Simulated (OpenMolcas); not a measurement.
**Run report: Mn⁴⁺, multiconfigurational calculation**

- system: Mn⁴⁺, among 6 point charges of −1.1 e at 1.9 Å, tetragonal octahedron (D4h), axial distortion 1.09, whose field is part of the energies.
- method: state-averaged CASSCF, active space 3 electrons in the shell 3d, basis ANO-RCC-VDZP, DKH2 scalar Hamiltonian, spin-orbit coupling by RASSI with atomic mean-field integrals (OpenMolcas)

### Input file
```
&GATEWAY
Coord
1

Mn 0.0 0.0 0.0
Basis=ANO-RCC-VDZP
Group=XYZ
NoMove
AngMom=0.0 0.0 0.0
AMFI
XField
3 Angstrom 0
1.900000 0.000000 0.000000 -1.100000
0.000000 1.900000 0.000000 -1.100000
0.000000 0.000000 2.071000 -1.100000
&SEWARD
&RASSCF
FileOrb=start.orb
Symmetry=1
Spin=4
nActEl=3 0 0
Inactive=3 6
Ras2=5 0
CIRoot=10 10 1
SDav=10
CIMx=300
Iter=120 100
PrWF=0.3
OrbListing=Nothing
MaxOrb=0
>>> COPY $Project.JobIph JOB001
&RASSCF
FileOrb=start.orb
Symmetry=1
Spin=2
nActEl=3 0 0
Inactive=3 6
Ras2=5 0
CIRoot=40 40 1
SDav=40
CIMx=300
Iter=120 100
PrWF=0.3
OrbListing=Nothing
MaxOrb=0
>>> COPY $Project.JobIph JOB002
&RASSI
NrOfJobIphs=2 10 40
1 2 3 4 5 6 7 8 9 10
1 2 3 4 5 6 7 8 9 10 11 12 13 14 15 16 17 18 19 20 21 22 23 24 25 26 27
28 29 30 31 32 33 34 35 36 37 38 39 40
IphNames
JOB001
JOB002
EJob
SpinOrbit
DIPRint=1.0
SOCoupling=1000.0
Subsets=2
Property=9
'ANGMOM' 1 'ANGMOM' 2 'ANGMOM' 3 'MLTPL  1' 1 'MLTPL  1' 2 'MLTPL  1' 3
'AMFI' 1 'AMFI' 2 'AMFI' 3
SOProperty=3
'ANGMOM' 1 'ANGMOM' 2 'ANGMOM' 3
```

The file start.orb holds starting orbitals from an earlier step. A driver script formed the levels outside the program, from RASSI's spin-orbit matrix and the active-space energies, averaged over the components of each term or state.

Hardware: 1 thread of Arm Neoverse V2, 24 GiB of memory available, shared host.

Launched with:
```bash
OMP_NUM_THREADS=1 MOLCAS_MEM=1689 MOLCAS_PROJECT=a pymolcas a.inp > a.log  # once for each step of the input, in one work folder
```

### Log (extracts)
```
--- SEWARD ---
Basis set label: MN.ANO-RCC...5S4P2D1F.

      Electronic valence basis set:
      ------------------
      Associated Effective Charge  25.000000 au
      Associated Actual Charge     25.000000 au
      Nuclear Model: Point charge

      Shell  nPrim  nBasis  Cartesian Spherical Contaminant
         s      21       5        X
         p      15       4        X
         d      10       2                 X
         f       6       1                 X
                  Relativistic Douglas-Kroll-Hess integrals:
                    - DKH order of Hamiltonian: 2
                    - DKH order of Properties : 0
                  Atomic mean-field integrals
--- RASSCF ---
Wave function specifications:
      -----------------------------

      Number of closed shell electrons          18
      Number of electrons in active shells       3
      Max number of holes in RAS1 space          0
      Max nr of electrons in RAS3 space          0
      Number of inactive orbitals                9
      Number of active orbitals                  5
      Number of secondary orbitals              20
      Spin quantum number                      1.5
      State symmetry                             1
Orbital specifications:
      -----------------------

      Symmetry species                           1   2
                                                ag  au
      Frozen orbitals                            0   0
      Inactive orbitals                          3   6
      Active orbitals                            5   0
      RAS1 orbitals                              0   0
      RAS2 orbitals                              5   0
      RAS3 orbitals                              0   0
      Secondary orbitals                         7  13
      Deleted orbitals                           0   0
      Number of basis functions                 15  19
      Number of CSFs                            10
      Number of root(s) required                10
      Iter CI   SX   CI       RASSCF       Energy    max ROT     max BLB   max BLB  Level Ln srch  Step   QN
          iter iter root      energy       change     param      element    value   shift minimum  type update
 Nr of preliminary CI iterations:   1
      Total energies have been shifted. Add                -1000.00 au
        1   1    6    0  -160.26684226    0.00E+00  -2.37E-01*   5  11 2 -5.92E-01*  0.00   0.00    SX    NO
        2   1    6    0  -160.66104928   -3.94E-01*  3.84E-02    6  12 2  2.09E-01*  0.00   0.00    SX    NO
        3   1    5    0  -160.67408349   -1.30E-02* -2.54E-02    5  11 2 -4.22E-02*  0.00   0.00    SX    NO
        4   1    5    0  -160.67588657   -1.80E-03* -1.07E-02    6  12 2  2.23E-02*  0.00   0.00    SX    NO
        5   1    5    0  -160.67622228   -3.36E-04*  3.33E-03    4  10 2 -9.55E-03*  0.00   0.69    QN   YES
        6   1    4    0  -160.67630922   -8.69E-05* -7.86E-05    4  10 2 -1.30E-04*  0.00   1.02    QN   YES
        7   1    3    0  -160.67630926   -3.55E-08* -4.07E-05    6   9 1  1.92E-05   0.00   0.95    QN   YES
        8   1    3    0  -160.67630926   -5.95E-10   1.26E-05    6   9 1 -8.80E-06   0.00   0.68    QN   YES
      Convergence after  8 iterations
        9   1    3    0  -160.67630926   -1.89E-10   1.26E-05    6  10 1  9.55E-08   0.00   0.68    QN   YES
      Natural orbitals and occupation numbers for root  1
      sym 1:   1.000000   1.000000  -0.000000   0.000000   1.000000
      Natural orbitals and occupation numbers for root  2
      sym 1:   0.050910   0.050910   1.000000   0.949090   0.949090
      Natural orbitals and occupation numbers for root  3
      sym 1:   0.050910   0.949090   1.000000   0.050910   0.949090
::    RASSCF root number  1 Total energy:  -1160.71238190
::    RASSCF root number  2 Total energy:  -1160.70600597
::    RASSCF root number  3 Total energy:  -1160.70600597
::    RASSCF root number  4 Total energy:  -1160.70422056
::    RASSCF root number  5 Total energy:  -1160.69944981
::    RASSCF root number  6 Total energy:  -1160.69944981
::    RASSCF root number  7 Total energy:  -1160.69890098
::    RASSCF root number  8 Total energy:  -1160.61641745
::    RASSCF root number  9 Total energy:  -1160.61013005
::    RASSCF root number 10 Total energy:  -1160.61013005
--- RASSCF ---
Wave function specifications:
      -----------------------------

      Number of closed shell electrons          18
      Number of electrons in active shells       3
      Max number of holes in RAS1 space          0
      Max nr of electrons in RAS3 space          0
      Number of inactive orbitals                9
      Number of active orbitals                  5
      Number of secondary orbitals              20
      Spin quantum number                      0.5
      State symmetry                             1
Orbital specifications:
      -----------------------

      Symmetry species                           1   2
                                                ag  au
      Frozen orbitals                            0   0
      Inactive orbitals                          3   6
      Active orbitals                            5   0
      RAS1 orbitals                              0   0
      RAS2 orbitals                              5   0
      RAS3 orbitals                              0   0
      Secondary orbitals                         7  13
      Deleted orbitals                           0   0
      Number of basis functions                 15  19
      Number of CSFs                            40
      Number of root(s) required                40
      Iter CI   SX   CI       RASSCF       Energy    max ROT     max BLB   max BLB  Level Ln srch  Step   QN
          iter iter root      energy       change     param      element    value   shift minimum  type update
 Nr of preliminary CI iterations:   1
      Total energies have been shifted. Add                -1000.00 au
        1   1    5    0  -160.54295606    0.00E+00   1.26E-02    7  14 1 -1.03E-02*  0.00   0.00    SX    NO
        2   1    5    0  -160.54360521   -6.49E-04*  3.77E-03    6  10 2 -1.14E-02*  0.00   0.00    SX    NO
        3   1    4    0  -160.54367772   -7.25E-05*  1.77E-03    6  10 2  4.29E-03*  0.00   0.00    SX    NO
        4   1    4    0  -160.54369124   -1.35E-05*  7.67E-04    6  10 2 -1.92E-03*  0.00   0.00    SX    NO
        5   1    4    0  -160.54369385   -2.60E-06*  2.34E-04    6  10 2  8.41E-04*  0.00   0.70    QN   YES
        6   1    3    0  -160.54369447   -6.18E-07*  1.96E-06    5  11 2  9.32E-07   0.00   1.00    QN   YES
        7   1    2    0  -160.54369447   -2.05E-12   6.32E-07    6   9 1 -4.23E-07   0.00   0.62    QN   YES
      Convergence after  7 iterations
        8   1    2    0  -160.54369447   -2.27E-13   6.32E-07    3   9 1  1.04E-08   0.00   0.62    QN   YES
      Natural orbitals and occupation numbers for root  1
      sym 1:   0.262272   0.409465   0.840901   0.646461   0.840901
      Natural orbitals and occupation numbers for root  2
      sym 1:   0.476447   0.692676   0.737047   0.317970   0.775860
      Natural orbitals and occupation numbers for root  3
      sym 1:   0.692676   0.775860   0.476447   0.317970   0.737047
::    RASSCF root number  1 Total energy:  -1160.61430689
::    RASSCF root number  2 Total energy:  -1160.61348365
::    RASSCF root number  3 Total energy:  -1160.61348365
::    RASSCF root number  4 Total energy:  -1160.61343279
::    RASSCF root number  5 Total energy:  -1160.61180416
::    RASSCF root number  6 Total energy:  -1160.61179159
::    RASSCF root number  7 Total energy:  -1160.60971129
::    RASSCF root number  8 Total energy:  -1160.60953431
::    RASSCF root number  9 Total energy:  -1160.60953431
::    RASSCF root number 10 Total energy:  -1160.58680768
::    RASSCF root number 11 Total energy:  -1160.58680768
::    RASSCF root number 12 Total energy:  -1160.58643185
::    RASSCF root number 13 Total energy:  -1160.58486803
::    RASSCF root number 14 Total energy:  -1160.58145124
::    RASSCF root number 15 Total energy:  -1160.58145124
::    RASSCF root number 16 Total energy:  -1160.58135521
::    RASSCF root number 17 Total energy:  -1160.57894850
::    RASSCF root number 18 Total energy:  -1160.57894850
::    RASSCF root number 19 Total energy:  -1160.57865974
::    RASSCF root number 20 Total energy:  -1160.57749116
::    RASSCF root number 21 Total energy:  -1160.57667366
::    RASSCF root number 22 Total energy:  -1160.57667366
::    RASSCF root number 23 Total energy:  -1160.57534758
::    RASSCF root number 24 Total energy:  -1160.57134722
::    RASSCF root number 25 Total energy:  -1160.56906476
::    RASSCF root number 26 Total energy:  -1160.56664853
::    RASSCF root number 27 Total energy:  -1160.56664853
::    RASSCF root number 28 Total energy:  -1160.56383393
::    RASSCF root number 29 Total energy:  -1160.49184608
::    RASSCF root number 30 Total energy:  -1160.49105926
--- RASSI ---
SPIN-FREE ENERGIES:
  (Shifted by EMIN (a.u.) =      -1160.7123818971)

 SF State       Relative EMIN(au)   Rel lowest level(eV)    D:o, cm**(-1)      L_eff

     1             0.0000000000        0.0000000000              0.0000         3.0
     2             0.0063759238        0.1734977247           1399.3535         3.0
     3             0.0063759238        0.1734977247           1399.3535         3.0
     4             0.0081613406        0.2220813913           1791.2072         3.0
     5             0.0129320822        0.3518998845           2838.2640         3.0
     6             0.0129320822        0.3518998845           2838.2640         3.0
     7             0.0134809147        0.3668343758           2958.7188         3.0
     8             0.0959644479        2.6113256578          21061.7618         1.0
    11             0.0980750083        2.6687569322          21524.9763         4.0
    12             0.0988982511        2.6911585084          21705.6572         4.0
    13             0.0988982511        2.6911585084          21705.6572         4.0
    14             0.0989491054        2.6925423248          21716.8184         4.0
    15             0.1005777378        2.7368596712          22074.2619         4.0
    16             0.1005903087        2.7372017434          22077.0209         4.0
     9             0.1022518451        2.7824144505          22441.6860         1.0
    10             0.1022518451        2.7824144505          22441.6860         1.0
    17             0.1026706041        2.7938094639          22533.5930         4.0
    18             0.1028475850        2.7986253587          22572.4358         4.0
    19             0.1028475850        2.7986253587          22572.4358         4.0
    20             0.1255742134        3.4170484227          27560.3542         4.2
    21             0.1255742134        3.4170484227          27560.3542         4.2
    22             0.1259500429        3.4272752655          27642.8392         4.6
    23             0.1275138695        3.4698291553          27986.0595         4.8
    24             0.1309306581        3.5628047095          28735.9579         3.5
    25             0.1309306581        3.5628047095          28735.9579         3.5
    26             0.1310266902        3.5654178747          28757.0345         4.8
    27             0.1334333984        3.6309077430          29285.2459         5.0
    28             0.1334333984        3.6309077430          29285.2459         5.0
    29             0.1337221554        3.6387652207          29348.6208         2.7
    30             0.1348907352        3.6705638968          29605.0944         4.6
    31             0.1357082369        3.6928092505          29784.5153         4.2
    32             0.1357082369        3.6928092505          29784.5153         4.2
    33             0.1370343176        3.7288937448          30075.5563         4.6
    34             0.1410346807        3.8377491707          30953.5346         2.4
    35             0.1433171383        3.8998580061          31454.4761         2.5
    36             0.1457333630        3.9656068283          31984.7761         2.6
    37             0.1457333630        3.9656068283          31984.7761         2.6
    38             0.1485479637        4.0421960175          32602.5096         2.7
    39             0.2205358149        6.0010852406          48402.0167         3.0
    40             0.2213226394        6.0224958253          48574.7047         3.0
Eigenvalues of complex Hamiltonian:
   -----------------------------------
  (Shifted by EMIN (a.u.) =      -1160.7123818971)

 SO State       Relative EMIN(au)   Rel lowest level(eV)    D:o, cm**(-1)     J-value

     1            -0.0010282335        0.0000000000              0.0000         2.1
     2            -0.0010282335        0.0000000000              0.0000         2.1
     3            -0.0008892606        0.0037816442             30.5010         2.3
     4            -0.0008892606        0.0037816442             30.5010         2.3
     5             0.0046831185        0.1554138049           1253.4969         2.1
     6             0.0046831185        0.1554138049           1253.4969         2.1
     7             0.0061912664        0.1964525985           1584.4971         2.9
     8             0.0061912664        0.1964525985           1584.4971         2.9
     9             0.0062917680        0.1991873871           1606.5546         2.4
    10             0.0062917680        0.1991873871           1606.5546         2.4
    11             0.0070653431        0.2202374381           1776.3347         2.8
    12             0.0070653431        0.2202374381           1776.3347         2.8
    13             0.0071145373        0.2215760800           1787.1316         2.1
    14             0.0071145373        0.2215760800           1787.1316         2.1
    15             0.0080733214        0.2476659247           1997.5604         2.2
    16             0.0080733214        0.2476659247           1997.5604         2.2
    17             0.0118450988        0.3503012173           2825.3699         2.6
    18             0.0118450988        0.3503012173           2825.3699         2.6
    19             0.0121585462        0.3588305559           2894.1636         2.5
    20             0.0121585462        0.3588305559           2894.1636         2.5
    21             0.0133174058        0.3903647306           3148.5039         3.3
    22             0.0133174058        0.3903647306           3148.5039         3.3
    23             0.0138667947        0.4053143657           3269.0808         2.5
    24             0.0138667947        0.4053143657           3269.0808         2.5
    25             0.0150187289        0.4366600903           3521.9011         4.0
    26             0.0150187289        0.4366600903           3521.9011         4.0
    27             0.0157336993        0.4561154268           3678.8190         4.1
    28             0.0157336993        0.4561154268           3678.8190         4.1
    29             0.0955177355        2.6271496520          21189.3909         1.3
    30             0.0955177355        2.6271496520          21189.3909         1.3
    31             0.0955465068        2.6279325588          21195.7055         1.6
    32             0.0955465068        2.6279325588          21195.7055         1.6
    33             0.0969807895        2.6669613781          21510.4942         3.4
    34             0.0969807895        2.6669613781          21510.4942         3.4
    35             0.0975795745        2.6832551485          21641.9123         3.3
    36             0.0975795745        2.6832551485          21641.9123         3.3
    37             0.0989566673        2.7207277546          21944.1492         2.1
    38             0.0989566673        2.7207277546          21944.1492         2.1
    39             0.0997937704        2.7435064898          22127.8721         4.1
    40             0.0997937704        2.7435064898          22127.8721         4.1
    41             0.0999169588        2.7468586170          22154.9089         4.1
Weights of the five most important spin-orbit-free states for each spin-orbit state.

 SO State  Total energy (au)           Spin-free states, spin, and weights
 -------------------------------------------------------------------------------------------------------
    1        -0.001028       1 1.5  0.8674    3 1.5  0.0619    2 1.5  0.0619    4 1.5  0.0061    6 1.5  0.0007
    2        -0.001028       1 1.5  0.8674    3 1.5  0.0619    2 1.5  0.0619    4 1.5  0.0061    6 1.5  0.0007
    3        -0.000889       1 1.5  0.9033    4 1.5  0.0487    2 1.5  0.0211    3 1.5  0.0211    6 1.5  0.0021
    4        -0.000889       1 1.5  0.9033    4 1.5  0.0487    2 1.5  0.0211    3 1.5  0.0211    5 1.5  0.0021
    5         0.004683       3 1.5  0.4459    2 1.5  0.4459    5 1.5  0.0331    6 1.5  0.0331    1 1.5  0.0307
    6         0.004683       2 1.5  0.4459    3 1.5  0.4459    6 1.5  0.0331    5 1.5  0.0331    1 1.5  0.0307
    7         0.006191       2 1.5  0.4298    3 1.5  0.4298    1 1.5  0.0859    4 1.5  0.0211    7 1.5  0.0158
    8         0.006191       3 1.5  0.4298    2 1.5  0.4298    1 1.5  0.0859    4 1.5  0.0211    7 1.5  0.0158
    9         0.006292       3 1.5  0.4003    2 1.5  0.4003    7 1.5  0.1013    5 1.5  0.0359    6 1.5  0.0359
   10         0.006292       2 1.5  0.4003    3 1.5  0.4003    7 1.5  0.1013    6 1.5  0.0359    5 1.5  0.0359
   11         0.007065       3 1.5  0.4628    2 1.5  0.4628    6 1.5  0.0209    5 1.5  0.0209    4 1.5  0.0192
   12         0.007065       2 1.5  0.4628    3 1.5  0.4628    5 1.5  0.0209    6 1.5  0.0209    4 1.5  0.0192
```

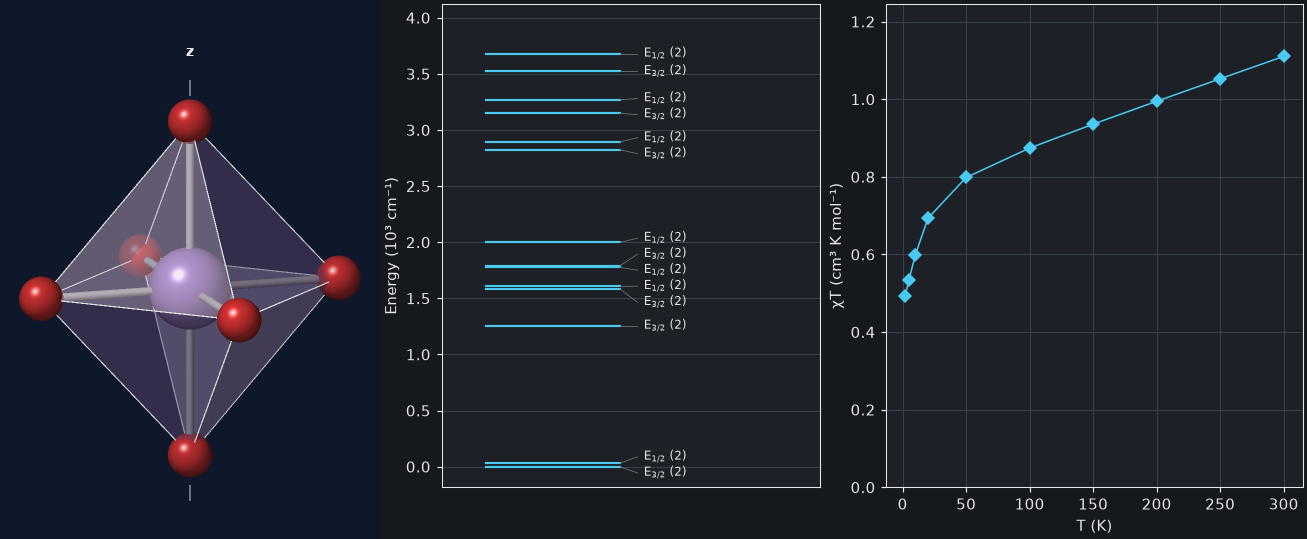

Mn⁴⁺ (3d³) among 6 point charges of −1.1 e at 1.9 Å, arranged as: tetragonal octahedron (D4h), axial distortion 1.09, with its levels and susceptibility. Labels give the representation in O, Td, D4 or D3 as the site allows (double group for half-integer spin) where it could be assigned and, in brackets, the degeneracy; spin-free states, where drawn, share the zero of the spin-orbit levels. Powder susceptibility by Van Vleck's formula. The ground level is E₃/₂, a Kramers doublet, 100 % from states of spin multiplicity 4. Its principal g values are 1.32, 2.57 and 2.57, easy-plane. The next level lies at 31 cm⁻¹ (E₁/₂). χT is 0.494 cm³ K mol⁻¹ at 2 K and 1.11 at 300 K, an effective moment of 2.98 μB.

### Results in brief

```
                                 quantity                value
                                  outcome            converged
      energy of the lowest spin-free term  −1160.71238 hartree
    energy of the lowest spin-orbit level  −1160.71341 hartree
largest spread among components of a term             0.0 cm⁻¹
                                wall time                8.4 s
                              peak memory             0.35 GiB
```

### Notes

Without dynamic correlation the splittings between terms come out too large, often by 20 to 50 %. Caveats: point charges lack covalency, field too small at true ligand charges.
